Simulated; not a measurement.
# WSeS: absorption of a single sheet

A sheet of WSeS, a = 3.253 Å in the plane. Its cell was built from a single layer of MoSeS, with all Mo replaced by W. The program computed the response with PBE, from independent transitions between the bands, on a mesh of 18 × 18 × 1 k-points, with Gaussian lines of 0.08 eV full width, widened afterwards by a Gaussian of 0.20 eV. The curve is for a free sheet in a vacuum, with light falling on it at a right angle.

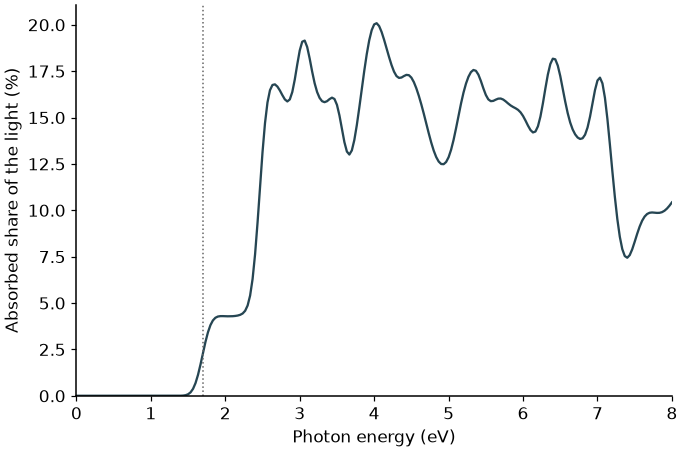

The dotted line marks the smallest vertical gap on the mesh, 1.69 eV. In the range drawn absorption is strongest at 4.0 eV, where the sheet takes up 20.1 % of the light. The first maximum lies at 2.7 eV with 16.8 %.

The attraction between electron and hole, which binds excitons especially strongly in sheets, is left out. Local fields are left out too. Two errors of the gap work against each other: PBE as a rule makes it too small, and leaving out spin–orbit coupling, which is sizeable for W, as a rule makes it too large. Whether the sheet is stable in this form isn't tested.

The run (SCF and optical response, PBE, WSeS, 3 atoms, k-mesh 9×9×1, cutoff 420 eV, dense mesh 18×18×1) took 40 s on 4 threads of Intel Xeon Platinum 8375C at 2.90GHz (Ice Lake), shared host.
